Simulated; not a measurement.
# Geometry relaxation, with input and output: SiH₄

SiH₄, computed with RKS PBE0-D4/def2-TZVP.

Figures and captions count atoms from 1; the log counts them from 0 in places.

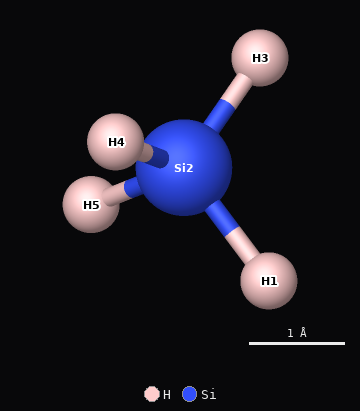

Figure 1. The structure as given in the input (ball-and-stick view, seen at a tilt; atoms are numbered from 1 in the order of the input).

### The input
```yaml
crystal:
  periodic: [false, false, false]
  atoms:
    - {symbol: H, position_ang: [-0.327884, 0.178824, -1.405044]}
    - {symbol: Si, position_ang: [-0.088839, -1.264711, -1.737140]}
    - {symbol: H, position_ang: [-1.316370, -2.044735, -1.471490]}
    - {symbol: H, position_ang: [1.077899, -1.759873, -0.974023]}
    - {symbol: H, position_ang: [0.221233, -1.293644, -3.192351]}
basis:
  gaussian: {orbitals: def2-TZVP}
hamiltonian: {xc: pbe0, dispersion: d4}
relax: {f_tol: 0.005, max_steps: 200}
```

Machine: 8 threads of AMD EPYC, 31 GiB of memory available, shared host.

Run as:
```bash
dft run in.yaml --threads 8 --pin off --events-out ev --progress --plain --max-ram 19148MiB
```

### What the program printed
```
Functional definition: PBE0
  name "PBE0"
  cite "Adamo & Barone, J. Chem. Phys. 110, 6158 (1999) doi:10.1063/1.478522"
  cite "Perdew, Burke & Ernzerhof, Phys. Rev. Lett. 77, 3865 (1996) doi:10.1103/PhysRevLett.77.3865"
  parent pbe
  parameter a = 0.25
  parameter kappa = 0.804
  parameter beta = 0.06672455060314922
  exchange = (1 - a)*pbe_x(kappa = kappa, mu = beta*pi^2/3) + a*exact_x
  correlation = pbe_c(beta = beta)
444 factors; their error is unknown
mean field evaluation 1: about -7938.7737 eV, gradient 8.5e0 eV
mean field evaluation 2: about -7938.9933 eV, gradient 3.9e0 eV
mean field evaluation 4: about -7939.0380 eV, gradient 8.2e-2 eV
mean field evaluation 8: about -7939.0712 eV, gradient 1.4e-3 eV
mean field -7939.07120528 eV, -291.7554854983 hartree, gradient 2.0e-5 eV, S^2 0.000000; 0 other end points of the search recorded, 0 dependent functions left out
the calculation of the forces begins
reference -7939.07123198 eV, -291.7554864797 hartree; 9, 9 occupied and 52, 52 virtual orbitals, 444 factors
relax step   1: F+E_penalty+E_count = -7939.10579266 eV  Δ(F+E_penalty+E_count) = +0.000e0 eV  max|allowed force component| = 6.247e-1 eV/Å  Δτ_max = 0.0000 Å  (18 SCF iters, accepted)
these checks for a lower state are left out or cut short: starts, cluster_reference, orbital_swaps, neighbouring_geometries, increment
444 factors; their error is unknown
mean field evaluation 16: about -7939.0843 eV, gradient 3.3e-5 eV
mean field -7939.08425745 eV, -291.7559651566 hartree, gradient 3.3e-5 eV, S^2 0.000000; 0 other end points of the search recorded, 0 dependent functions left out
the calculation of the forces begins
reference -7939.08428411 eV, -291.7559661363 hartree; 9, 9 occupied and 52, 52 virtual orbitals, 444 factors
relax step   2: F+E_penalty+E_count = -7939.11884133 eV  Δ(F+E_penalty+E_count) = -1.305e-2 eV  max|allowed force component| = 9.764e-2 eV/Å  Δτ_max = 0.0384 Å  (19 SCF iters, accepted)
these checks for a lower state are left out or cut short: starts, cluster_reference, orbital_swaps, neighbouring_geometries, increment
444 factors; their error is unknown
mean field -7939.08355531 eV, -291.7559393534 hartree, gradient 2.9e-5 eV, S^2 0.000000; 0 other end points of the search recorded, 0 dependent functions left out
the calculation of the forces begins
reference -7939.08358194 eV, -291.7559403323 hartree; 9, 9 occupied and 52, 52 virtual orbitals, 444 factors
relax step   3: F+E_penalty+E_count = -7939.11812679 eV  Δ(F+E_penalty+E_count) = +7.145e-4 eV  max|allowed force component| = 1.241e-1 eV/Å  Δτ_max = 0.0162 Å  (20 SCF iters, rejected (line search))
these checks for a lower state are left out or cut short: starts, cluster_reference, orbital_swaps, neighbouring_geometries, increment
444 factors; their error is unknown
mean field -7939.08527808 eV, -291.7560026641 hartree, gradient 2.9e-5 eV, S^2 0.000000; 0 other end points of the search recorded, 0 dependent functions left out
the calculation of the forces begins
reference -7939.08530474 eV, -291.7560036440 hartree; 9, 9 occupied and 52, 52 virtual orbitals, 444 factors
relax step   4: F+E_penalty+E_count = -7939.11985975 eV  Δ(F+E_penalty+E_count) = -1.018e-3 eV  max|allowed force component| = 2.024e-2 eV/Å  Δτ_max = 0.0081 Å  (20 SCF iters, accepted)
these checks for a lower state are left out or cut short: starts, cluster_reference, orbital_swaps, neighbouring_geometries, increment
444 factors; their error is unknown
mean field evaluation 32: about -7939.0854 eV, gradient 1.4e-5 eV
mean field -7939.08539425 eV, -291.7560069334 hartree, gradient 1.4e-5 eV, S^2 0.000000; 0 other end points of the search recorded, 0 dependent functions left out
the calculation of the forces begins
reference -7939.08542092 eV, -291.7560079134 hartree; 9, 9 occupied and 52, 52 virtual orbitals, 444 factors
relax step   5: F+E_penalty+E_count = -7939.11997568 eV  Δ(F+E_penalty+E_count) = -1.159e-4 eV  max|allowed force component| = 3.786e-4 eV/Å  Δτ_max = 0.0041 Å  (17 SCF iters, accepted)
```

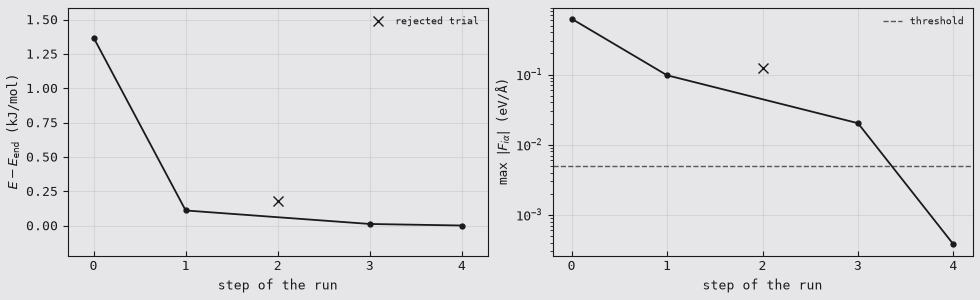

Figure 2. Progress of the relaxation, step by step (the first geometry is step 0 here and step 1 in the log).

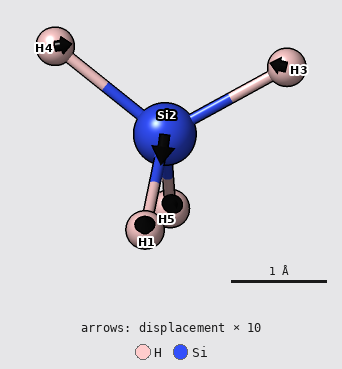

Figure 3. The starting structure with the displacements as black arrows, magnified 10 times (ball-and-stick view, seen at a tilt). The two geometries are laid on each other by the best rigid fit. Over 4 geometry steps the energy falls by 1.37 kJ/mol. The largest force component goes from 0.62 to 0.00038 eV/Å. The line search rejected the trial step at point 2 (counted from 0) and went back. The largest move after the best rigid fit is that of Si2, 0.034 Å. Largest moves by element: Si 0.034 Å, H 0.027 Å. Among the contacts that change: H1–Si2 1.500 → 1.485 Å, Si2–H3 1.478 → 1.485 Å. Among the angles that change: H1–Si2–H5 105.6° → 109.5°, H3–Si2–H4 112.7° → 109.5°. (Atoms are counted from 1 in the order of the input.)

```
444 factors; their error is unknown
mean field -7939.08539425 eV, -291.7560069334 hartree, gradient 1.4e-5 eV, S^2 0.000000; 1 other end points of the search recorded, 0 dependent functions left out
the calculation of the forces begins
reference -7939.08542092 eV, -291.7560079134 hartree; 9, 9 occupied and 52, 52 virtual orbitals, 444 factors
Total energy: -7939.12000234 eV, -291.7572787573 hartree
Atom 0 at    -0.333281     0.178321    -1.380320 Å, force     0.000091    -0.000087    -0.000379 eV/Å
Atom 1 at    -0.086790    -1.236795    -1.756033 Å, force    -0.000008    -0.000177     0.000097 eV/Å
Atom 2 at    -1.298284    -2.044290    -1.465070 Å, force    -0.000162    -0.000071     0.000020 eV/Å
Atom 3 at     1.059252    -1.764234    -0.973204 Å, force     0.000149    -0.000029     0.000066 eV/Å
Atom 4 at     0.225142    -1.317140    -3.205420 Å, force    -0.000071     0.000363     0.000196 eV/Å
Dipole moment:     0.000002     0.000033    -0.000024 e Å
```

### Trajectory as extended XYZ (Å, eV, eV/Å), 5 frames, from step=1 to step=5
```
5
Properties=species:S:1:pos:R:3:forces:R:3 step=1 energy=-7939.10579
H    -0.3279    0.1788   -1.4050    0.0112  -0.2716   0.0792
Si   -0.0888   -1.2647   -1.7371    0.0162   0.6247  -0.2856
H    -1.3164   -2.0447   -1.4715   -0.0197  -0.1090   0.0804
H     1.0779   -1.7599   -0.9740   -0.0071  -0.1027   0.0849
H     0.2212   -1.2936   -3.1924   -0.0007  -0.1415   0.0410
5
Properties=species:S:1:pos:R:3:forces:R:3 step=2 energy=-7939.11884
H    -0.3362    0.1835   -1.3699    0.0265  -0.0976  -0.0681
Si   -0.0863   -1.2337   -1.7597   -0.0046   0.0688   0.0059
H    -1.2932   -2.0431   -1.4648   -0.0405  -0.0133  -0.0033
H     1.0546   -1.7645   -0.9744    0.0343  -0.0001   0.0078
H     0.2271   -1.3264   -3.2112   -0.0156   0.0422   0.0577
5
Properties=species:S:1:pos:R:3:forces:R:3 step=3 energy=-7939.11813 accepted=F
H    -0.3324    0.1722   -1.3809   -0.0191   0.1162   0.0257
Si   -0.0867   -1.2364   -1.7565   -0.0004   0.0081   0.0000
H    -1.2918   -2.0403   -1.4664   -0.1154  -0.0749   0.0261
H     1.0531   -1.7618   -0.9771    0.1086  -0.0477   0.0723
H     0.2239   -1.3179   -3.1991    0.0263  -0.0018  -0.1241
5
Properties=species:S:1:pos:R:3:forces:R:3 step=4 energy=-7939.11986
H    -0.3342    0.1793   -1.3765    0.0060  -0.0130  -0.0202
Si   -0.0866   -1.2352   -1.7574   -0.0010  -0.0007   0.0065
H    -1.2967   -2.0435   -1.4652   -0.0117  -0.0033  -0.0009
H     1.0578   -1.7639   -0.9738    0.0107   0.0001   0.0026
H     0.2258   -1.3207   -3.2071   -0.0039   0.0169   0.0121
5
Properties=species:S:1:pos:R:3:forces:R:3 step=5 energy=-7939.11998
H    -0.3333    0.1783   -1.3803    0.0001  -0.0001  -0.0004
Si   -0.0868   -1.2368   -1.7560    0.0000  -0.0002   0.0001
H    -1.2983   -2.0443   -1.4651   -0.0002  -0.0001   0.0000
H     1.0593   -1.7642   -0.9732    0.0001   0.0000   0.0001
H     0.2251   -1.3171   -3.2054   -0.0001   0.0004   0.0002
```

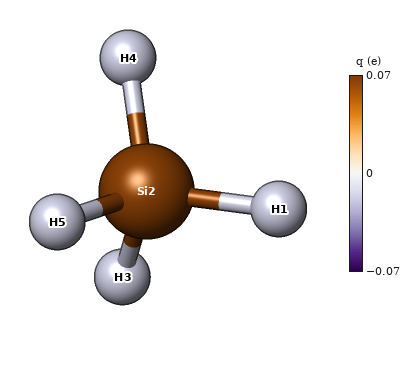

Figure 4. Mulliken charges, as the colour of each atom (ball-and-stick view, seen at an oblique angle; atoms are numbered from 1 in the order of the input; Mulliken charges depend strongly on the basis). By element: H −0.02 and Si +0.07 e.

### Summary

```tsv
quantity	value
outcome	converged
total energy	−7939.1200 eV
mean-field energy	−7939.0854 eV
dispersion energy	−0.0346 eV
SCF solution under orbital rotations	stable
largest force (length of the vector) at the end	under 0.001 eV/Å
dipole moment	0.00 D
wall time	1.2 s (CPU time 5.8 s)
peak memory	0.63 GiB
```
